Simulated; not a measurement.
# CoPdO₂: a changed input and its effect

System: CoPdO₂ (R-3m, 4 atoms in the cell).
Method of run 1: DFT PBEsol, spin-orbit coupling, plane waves, PAW.

The structure derives from an entry of the Crystallography Open Database. Text and figures count atoms from 1; the logs count them from 0 in places.

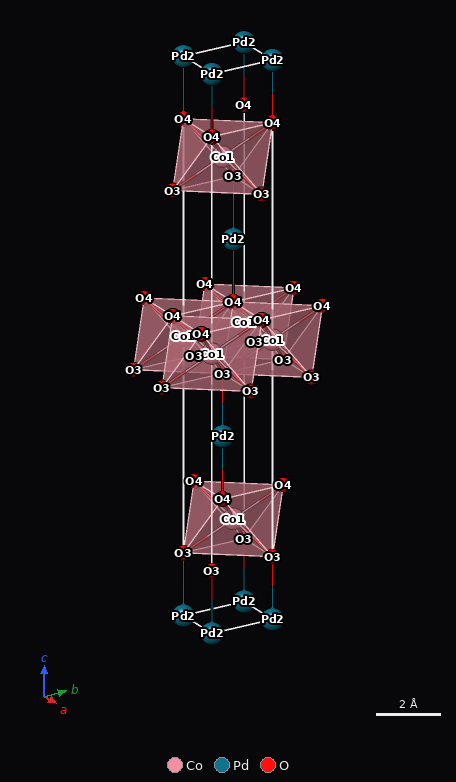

Fig. 1: The structure as given in the input (polyhedral view of the cell 3 times as large as that of the calculation, set on its symmetry axes, seen slightly off an axis; polyhedra are completed across the faces of the cell; atoms are numbered from 1 in the order of the input).

Input file, run 1:
```yaml
crystal:
  lattice:
    - [1.4224998091, 0.8212806477, 5.9600012627]
    - [-1.4224998091, 0.8212806477, 5.9600012627]
    - [0.0, -1.6425612954, 5.9600012627]
  atoms:
    - { symbol: Co, position: [0.5, 0.5, 0.5] }
    - { symbol: Pd, position: [0.0, 0.0, 0.0] }
    - { symbol: O, position: [0.11215, 0.11215, 0.11215] }
    - { symbol: O, position: [0.88785, 0.88785, 0.88785] }
basis:
  ecutwfc: 420
  ecutrho_ratio: 4
kpoints:
  mp_grid: { grid: [8, 8, 8] }
hamiltonian:
  xc: pbesol
scf:
  occupations: { method: gaussian, width: 0.05 }
output:
  forces: true
  stress: true
  eigenvalues: true
  populations: true
  topological_invariants: true
magnetization:
  noncollinear: true
  spin_orbit: true
```

Launched with:
```bash
dft run input.yaml --threads 4 --pin off --max-ram 9216MiB --backend cpu --events-out ev --progress --plain --runs-dir out
```

Hardware: 4 threads of AMD EPYC (Zen 3), 189 GiB of memory available, shared host.

Output, shortened to warnings, some set-up lines, iterations and results (run 1):
```
Basis set: ecut = 420 eV, 829 PW (Γ), FFT grids on a1−a3, a2−a3, a3, exchange–correlation on 40×40×90 points (8 copies of the dense FFT grid, shifted against one another)
Symmetry: 12 space group operations + 12 with time reversal
k-points: 65 of 512
Initial density: superposition of atomic densities (chi_scale 0.1, normalization cell, long waves kept (reshape's long-wave potential 0.33 eV rms))
[...]
SCF iter   1: F=—  HF=-13131.039232 eV  |F-HF|=—  |Δ(HF+E_count)|=         —  Δρ=5.63e-1  dr2=2.04e2  dr2_m=0.00e0 (ungated)  ethr=3.10e-3  |M|=0.00e0 ∫|m|=0.00e0 μB  …
SCF iter   2: F=—  HF=-13127.499932 eV  |F-HF|=—  |Δ(HF+E_count)|=    3.54e0  Δρ=4.15e-1  dr2=5.41e1  dr2_m=0.00e0 (ungated)  ethr=3.10e-3  |M|=0.00e0 ∫|m|=0.00e0 μB  …
SCF iter   3: F=—  HF=-13122.673615 eV  |F-HF|=—  |Δ(HF+E_count)|=    4.83e0  Δρ=1.27e-1  dr2=3.06e0  dr2_m=0.00e0 (ungated)  ethr=3.10e-3  |M|=0.00e0 ∫|m|=0.00e0 μB  …
SCF iter   4: F=—  HF=-13122.118736 eV  |F-HF|=—  |Δ(HF+E_count)|=   5.55e-1  Δρ=7.12e-2  dr2=8.99e-1  dr2_m=0.00e0 (ungated)  ethr=3.10e-3  |M|=0.00e0 ∫|m|=0.00e0 μB  …
SCF iter   5: F=—  HF=-13122.146390 eV  |F-HF|=—  |Δ(HF+E_count)|=   2.77e-2  Δρ=3.60e-2  dr2=5.14e-1  dr2_m=0.00e0 (ungated)  ethr=1.91e-3  |M|=0.00e0 ∫|m|=0.00e0 μB  …
[... 6 lines ...]
SCF iter  12: F=—  HF=-13122.059192 eV  |F-HF|=—  |Δ(HF+E_count)|=   1.41e-6  Δρ=4.17e-4  dr2=7.26e-5  dr2_m=0.00e0 (ungated)  ethr=5.27e-8  |M|=0.00e0 ∫|m|=0.00e0 μB  …
SCF iter  13: F=—  HF=-13122.059188 eV  |F-HF|=—  |Δ(HF+E_count)|=   4.46e-6  Δρ=7.60e-5  dr2=2.04e-6  dr2_m=0.00e0 (ungated)  ethr=5.27e-8  |M|=0.00e0 ∫|m|=0.00e0 μB  …
SCF iter  14: F=—  HF=-13122.059187 eV  |F-HF|=—  |Δ(HF+E_count)|=   4.78e-7  Δρ=2.32e-5  dr2=1.24e-7  dr2_m=0.00e0 (ungated)  ethr=4.34e-9  |M|=0.00e0 ∫|m|=0.00e0 μB  …
SCF iter  15: F=-13122.059187 eV  HF=-13122.059187 eV  |F-HF|=1.46e-8  |Δ(HF+E_count)|=   1.32e-8  Δρ=5.95e-6  dr2=2.07e-8  dr2_m=0.00e0 (ungated)  ethr=2.13e-10  |M|=0.00e0 …
SCF 1 converged in 15 iterations: F = -13122.059187 eV  dr2 = 2.07e-8
SCF converged after 15 iterations
Magnetization: |M| = 0.0000 μB,  M = (+0.0000, +0.0000, +0.0000) μB
Absolute magnetization: 0.0000 μB (∫|m|)
  site 0: m = (+0.0000, +0.0000, +0.0000) μB, |m| = 0.0000 μB  (R = 0.79 Å)
  site 1: m = (+0.0000, +0.0000, +0.0000) μB, |m| = 0.0000 μB  (R = 0.83 Å)
  site 2: m = (+0.0000, +0.0000, +0.0000) μB, |m| = 0.0000 μB  (R = 0.79 Å)
  site 3: m = (+0.0000, +0.0000, +0.0000) μB, |m| = 0.0000 μB  (R = 0.79 Å)
Free energy (F): -13122.059187 eV
Harris-Foulkes:  -13122.059187 eV  (|F-HF|=1.46e-8)
Internal energy: -13122.053023 eV  (E = F + TS)
E sigma→0 (E₀):  -13122.056105 eV
Entropy (-TS):   -0.006164 eV (-1.541 meV/atom)
Fermi energy:    14.188071 eV
--- Per-component energies (eV) ---
  E_band       = -509.787346
  E_kinetic    = 1309.793026
  E_local      = -6050.050849  (includes V_loc(G=0)·N_el)
  E_nonlocal   = 771.244479
  E_hartree    = 2469.326615
  E_xc         = -468.210039
  E_vxc        = -598.915168  (∫ρ·V_xc dr)
  E_paw        = -5470.048686  (= ΣΔE_a)
  E_vpaw       = -880.514889  (= ΣTr[D̂ρ^β])
  E_aug_tail   = 0.004924  (compensation charges beyond the density's cutoff)
  E_ewald      = -5684.676925
  E_core_change = 0.564432  (= ΣΔE_core)
  E_smearing   = -0.006164  (= −TS)
  E_closure    = -0.000000  (closes the sum)
  Σ components = -13122.059187   (vs F -13122.059187, Δ=0.00e0)
--- Forces (eV/Å), atoms counted from 1 ---
  atom   1  Co     0.00000000     0.00000000     0.00000000
  atom   2  Pd    -0.00000000    -0.00000000    -0.00000000
  atom   3  O     -0.00000000    -0.00000000     0.30743882
  atom   4  O      0.00000000     0.00000000    -0.30743882
  max |Σ_I F_I| component: 5.55e-17 eV/Å
--- Stress (GPa, compression-positive) ---
       -7.091569       0.000000      -0.000000
        0.000000      -7.091569       0.000000
        0.000000       0.000000      -9.747741
  P = ⅓ Tr σ = -7.9770 GPa (-79.770 kbar)
--- Löwdin populations: 4 sites ---
  site symbol       q [e]
     0     Co     15.9888
     1     Pd     17.0613
     2      O      6.7357
     3      O      6.7357
  spilling = 0.010179 (of n_electrons = 47.000000)
--- Topological invariants of the lowest 47 bands, as many as the electrons (of this functional, at the state reached) ---
  no Z2 indices: the filled and the empty bands touch
  bands 47 and 48 are not found separated in these cells of the mesh, within one of each symmetry-equivalent set of those that the search began with, neighbours on one line: 60
    smallest gap kept 0 eV, known to 6.5e-4 eV, at k = (0.3750, 0.3750, 0.5000) in reciprocal vectors, cells: 60
  smallest direct gap kept (no minimum is searched for): 0 eV, known to 6.5e-4 eV, at k = (0.0000, 0.0000, 0.0000) in reciprocal vectors
  plane       ν
[...]
```

For run 2 the input was changed thus:
```diff
-    - [1.4224998091, 0.8212806477, 5.9600012627]
-    - [-1.4224998091, 0.8212806477, 5.9600012627]
-    - [0.0, -1.6425612954, 5.9600012627]
+    - [1.4458236235, 0.8347466582, 6.05772357]
+    - [-1.4458236235, 0.8347466582, 6.05772357]
+    - [0.0, -1.6694933165, 6.05772357]
```

Predict how the results change.

With the same functional and potentials, run 2 lies 41.0 meV per atom higher. The pressure goes from −7.98 to −16.74 GPa. The largest force goes from 0.307 to 0.460 eV/Å. The volume per atom goes from 10.44 to 10.97 Å³. The cell is scaled evenly with the atoms at fixed fractional positions, so −ΔP/Δ ln V estimates the bulk modulus midway between the two volumes: about 180 GPa. The number of SCF iterations is the same. The plane waves at Γ go from 829 to 867.

Output, shortened to warnings, some set-up lines, iterations and results (run 2):
```
Basis set: ecut = 420 eV, 867 PW (Γ), FFT grids on a1−a3, a2−a3, a3, exchange–correlation on 40×40×90 points (8 copies of the dense FFT grid, shifted against one another)
Symmetry: 12 space group operations + 12 with time reversal
k-points: 65 of 512
Initial density: superposition of atomic densities (chi_scale 0.1, normalization cell, long waves kept (reshape's long-wave potential 0.34 eV rms))
[...]
SCF iter   1: F=—  HF=-13131.244352 eV  |F-HF|=—  |Δ(HF+E_count)|=         —  Δρ=5.56e-1  dr2=2.10e2  dr2_m=0.00e0 (ungated)  ethr=3.10e-3  |M|=0.00e0 ∫|m|=0.00e0 μB  …
SCF iter   2: F=—  HF=-13127.896691 eV  |F-HF|=—  |Δ(HF+E_count)|=    3.35e0  Δρ=4.22e-1  dr2=6.01e1  dr2_m=0.00e0 (ungated)  ethr=3.10e-3  |M|=0.00e0 ∫|m|=0.00e0 μB  …
SCF iter   3: F=—  HF=-13122.578390 eV  |F-HF|=—  |Δ(HF+E_count)|=    5.32e0  Δρ=1.28e-1  dr2=3.59e0  dr2_m=0.00e0 (ungated)  ethr=3.10e-3  |M|=0.00e0 ∫|m|=0.00e0 μB  …
SCF iter   4: F=—  HF=-13121.931941 eV  |F-HF|=—  |Δ(HF+E_count)|=   6.46e-1  Δρ=7.12e-2  dr2=8.01e-1  dr2_m=0.00e0 (ungated)  ethr=3.10e-3  |M|=0.00e0 ∫|m|=0.00e0 μB  …
SCF iter   5: F=—  HF=-13121.980261 eV  |F-HF|=—  |Δ(HF+E_count)|=   4.83e-2  Δρ=3.51e-2  dr2=5.44e-1  dr2_m=0.00e0 (ungated)  ethr=1.71e-3  |M|=0.00e0 ∫|m|=0.00e0 μB  …
[... 6 lines ...]
SCF iter  12: F=—  HF=-13121.895183 eV  |F-HF|=—  |Δ(HF+E_count)|=   2.12e-6  Δρ=3.70e-4  dr2=6.42e-5  dr2_m=0.00e0 (ungated)  ethr=7.57e-8  |M|=0.00e0 ∫|m|=0.00e0 μB  …
SCF iter  13: F=—  HF=-13121.895179 eV  |F-HF|=—  |Δ(HF+E_count)|=   3.34e-6  Δρ=1.68e-4  dr2=1.37e-5  dr2_m=0.00e0 (ungated)  ethr=7.57e-8  |M|=0.00e0 ∫|m|=0.00e0 μB  …
SCF iter  14: F=—  HF=-13121.895178 eV  |F-HF|=—  |Δ(HF+E_count)|=   7.65e-7  Δρ=3.55e-5  dr2=5.88e-7  dr2_m=0.00e0 (ungated)  ethr=2.91e-8  |M|=0.00e0 ∫|m|=0.00e0 μB  …
SCF iter  15: F=-13121.895178 eV  HF=-13121.895178 eV  |F-HF|=9.17e-9  |Δ(HF+E_count)|=   2.52e-8  Δρ=4.69e-6  dr2=1.51e-8  dr2_m=0.00e0 (ungated)  ethr=2.13e-10  |M|=0.00e0 …
SCF 1 converged in 15 iterations: F = -13121.895178 eV  dr2 = 1.51e-8
SCF converged after 15 iterations
Magnetization: |M| = 0.0000 μB,  M = (+0.0000, +0.0000, +0.0000) μB
Absolute magnetization: 0.0000 μB (∫|m|)
  site 0: m = (+0.0000, +0.0000, +0.0000) μB, |m| = 0.0000 μB  (R = 0.80 Å)
  site 1: m = (+0.0000, +0.0000, +0.0000) μB, |m| = 0.0000 μB  (R = 0.84 Å)
  site 2: m = (+0.0000, +0.0000, +0.0000) μB, |m| = 0.0000 μB  (R = 0.80 Å)
  site 3: m = (+0.0000, +0.0000, +0.0000) μB, |m| = 0.0000 μB  (R = 0.80 Å)
Free energy (F): -13121.895178 eV
Harris-Foulkes:  -13121.895178 eV  (|F-HF|=9.17e-9)
Internal energy: -13121.889183 eV  (E = F + TS)
E sigma→0 (E₀):  -13121.892181 eV
Entropy (-TS):   -0.005996 eV (-1.499 meV/atom)
Fermi energy:    13.164405 eV
--- Per-component energies (eV) ---
  E_band       = -549.488955
  E_kinetic    = 1305.249666
  E_local      = -6190.017920  (includes V_loc(G=0)·N_el)
  E_nonlocal   = 771.079888
  E_hartree    = 2520.280682
  E_xc         = -466.645942
  E_vxc        = -596.806618  (∫ρ·V_xc dr)
  E_paw        = -5469.432495  (= ΣΔE_a)
  E_vpaw       = -879.557357  (= ΣTr[D̂ρ^β])
  E_aug_tail   = 0.005058  (compensation charges beyond the density's cutoff)
  E_ewald      = -5592.972551
  E_core_change = 0.564432  (= ΣΔE_core)
  E_smearing   = -0.005996  (= −TS)
  E_closure    = 0.000000  (closes the sum)
  Σ components = -13121.895178   (vs F -13121.895178, Δ=0.00e0)
--- Forces (eV/Å), atoms counted from 1 ---
  atom   1  Co     0.00000000     0.00000000     0.00000000
  atom   2  Pd     0.00000000     0.00000000    -0.00000000
  atom   3  O      0.00000000    -0.00000000     0.46012201
  atom   4  O      0.00000000     0.00000000    -0.46012201
  max |Σ_I F_I| component: 3.62e-31 eV/Å
--- Stress (GPa, compression-positive) ---
      -15.012368       0.000000       0.000000
        0.000000     -15.012368       0.000000
        0.000000       0.000000     -20.181967
  P = ⅓ Tr σ = -16.7356 GPa (-167.356 kbar)
--- Löwdin populations: 4 sites ---
  site symbol       q [e]
     0     Co     15.9757
     1     Pd     17.0683
     2      O      6.7403
     3      O      6.7403
  spilling = 0.010116 (of n_electrons = 47.000000)
--- Topological invariants of the lowest 47 bands, as many as the electrons (of this functional, at the state reached) ---
  no Z2 indices: the filled and the empty bands touch
  bands 47 and 48 are not found separated in these cells of the mesh, within one of each symmetry-equivalent set of those that the search began with, neighbours on one line: 60
    smallest gap kept 0 eV, known to 5.5e-4 eV, at k = (0.3750, 0.3750, 0.5000) in reciprocal vectors, cells: 60
  smallest direct gap kept (no minimum is searched for): 0 eV, known to 5.5e-4 eV, at k = (0.0000, 0.0000, 0.0000) in reciprocal vectors
  plane       ν
[...]
```

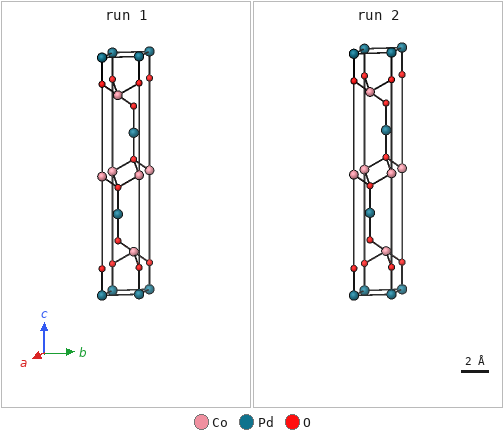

Fig. 2: The two input geometries at one scale (ball-and-stick view of the cell 3 times as large as that of the calculation, set on its symmetry axes, seen slightly off an axis). The atoms keep their places relative to the cell (all moves are under 0.005 Å). Cell: a = b 2.845 → 2.892 Å (+1.6 %), c 17.880 → 18.173 Å (+1.6 %). Volume +5.0 %. Among the contacts that change: O–Pd 2.005 → 2.038 Å, Co–O 1.910 → 1.941 Å.

The two runs side by side:

```tsv
quantity	run 1	run 2
outcome	converged	converged
free energy per atom (eV)	−3280.5148	−3280.4738
energy per atom, smearing taken to zero (eV)	−3280.5140	−3280.4730
gap on the mesh (eV)	0.00	0.00
net moment of the cell (μB)	0.00	0.00
absolute moment of the cell (μB)	0.00	0.00
pressure (GPa)	−7.98	−16.74
volume per atom (Å³)	10.44	10.97
largest force (eV/Å)	0.307	0.460
SCF iterations	15	15
irreducible k-points	65	65
plane waves at Γ	829	867
wall time (shared host)	24 s	25 s
```

For run 1: The cell is under a tension of 8.0 GPa at this level, so it is not at its equilibrium volume. For run 2: The cell is under a tension of 16.7 GPa at this level, so it is not at its equilibrium volume.
